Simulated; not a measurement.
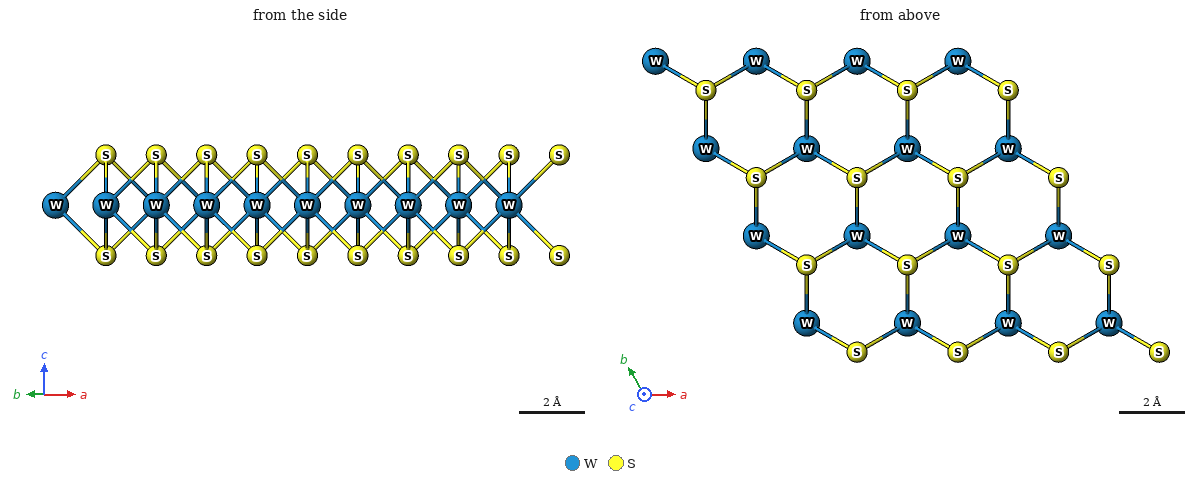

A ball-and-stick picture of a periodic sheet, seen from the side and from above. The surface normal points up in side views; the vacuum is left out. 4×4 cells are drawn in the plane, with atoms at the edges repeated.

The cell holds 1 W, 2 S.

### What do the upper and lower surfaces expose?

The top face ends in S, the bottom face in S. The two faces are alike.

### How thick is it?

About 3.1 Å from the lowest to the highest atom.

### What layers make up the slab, from top to bottom?

Three planes: S / W / S.

### How is it built?

W bonds to six S in a trigonal prismatic arrangement at about 2.4 Å. The neighbours of S are three W in a trigonal pyramidal arrangement at about 2.4 Å. Not all metal-metal contacts are counted. The bonds build WS2 layers parallel to the surface.

The model was built from a structure listed in the Materials Project. What is shown is the relaxed result from the program, DFT LDA, scalar-relativistic, plane waves, PAW.

The LDA cell relaxation behind this (3 atoms in its input) took 22 s on one thread of Arm Neoverse V2, with a peak memory of 0.37 GiB. The host was shared, so the time is rough. The program was a development build.
